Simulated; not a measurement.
# Work function of AlCo(110) against the slab's thickness (PBEsol, PAW set soft_1)

How thick must a slab of AlCo(110) be for a steady work function?

All values are computed: unnamed code, PBEsol, plane waves, PAW set soft_1, scalar-relativistic unless marked; slabs or sheets with vacuum, the vacuum level from the planar mean of the electrostatic potential. 1×1 cells on a fixed bulk lattice, outer layers relaxed.

```
atoms in the cell  thickness (Å)  work function (eV)
                8            6.2                4.95
               12              ?                   ?
               16           14.2                4.94
               20           18.2                4.93
               24           22.2                4.94
```

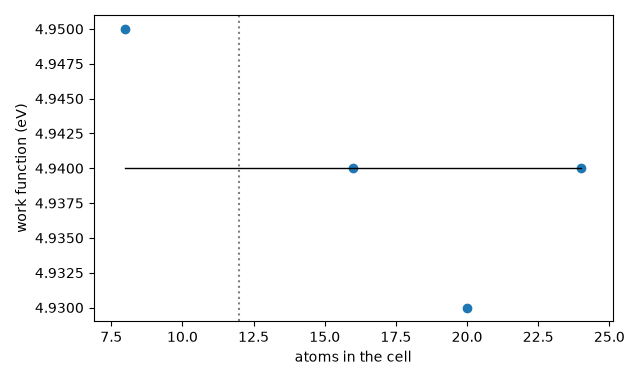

The shown rows (points), the fit (line) and the place of the withheld row (dotted).

**Fit.** The shown values lie within 0.01 eV of their mean, 4.94 eV, with no steady drift. The mean serves as the estimate. So the thinnest slabs already hold the value to a few hundredths of an eV.

**The withheld row.** The prediction is the mean = 4.94 eV. The run gave thickness 10.2 Å, work function 4.94 eV. The miss in work function is +0.00 eV, within the scatter of the fitted rows.

The k-mesh adds scatter of its own.

Wall times in the study that this comes from, which may hold more runs than are used here (PBEsol, spin-polarised, AlCo, cutoff 420 eV), on shared hosts:

| run | atoms | k-mesh | hardware | wall time |
| --- | --- | --- | --- | --- |
| relaxation of atoms | 8 | 10×8×1 | 4 threads of Intel Xeon at 2.50GHz (Skylake/Cascade Lake) | 4.2 min |
| SCF, states at listed k-points and DOS | 8 | 14×10×1 | 4 threads of Intel Xeon at 2.50GHz (Skylake/Cascade Lake) | 1.8 min |
| relaxation of atoms | 12 | 10×8×1 | 4 threads of Arm Neoverse V1 | 2.9 min |
| SCF, states at listed k-points and DOS | 12 | 14×10×1 | 4 threads of Arm Neoverse V1 | 1.8 min |
| relaxation of atoms | 16 | 10×8×1 | 4 threads of Intel Xeon at 2.50GHz (Skylake/Cascade Lake) | 8.1 min |
| SCF, states at listed k-points and DOS | 16 | 14×10×1 | 4 threads of Intel Xeon at 2.50GHz (Skylake/Cascade Lake) | 5.1 min |
| relaxation of atoms | 20 | 10×8×1 | 4 threads of Intel Xeon at 2.50GHz (Skylake/Cascade Lake) | 17 min |
| SCF, states at listed k-points and DOS | 20 | 14×10×1 | 4 threads of Intel Xeon at 2.50GHz (Skylake/Cascade Lake) | 9.9 min |
| relaxation of atoms | 24 | 10×8×1 | 4 threads of Intel Xeon Platinum 8581C at 2.10GHz (Emerald Rapids) | 6 min |
| SCF, states at listed k-points and DOS | 24 | 14×10×1 | 4 threads of Intel Xeon Platinum 8581C at 2.10GHz (Emerald Rapids) | 3.8 min |

[Logs are printed without paths, hosts, clocks, repeated set-up lines and the standing remarks that a program may print on its own settings, such as how far it seeks lower states.]
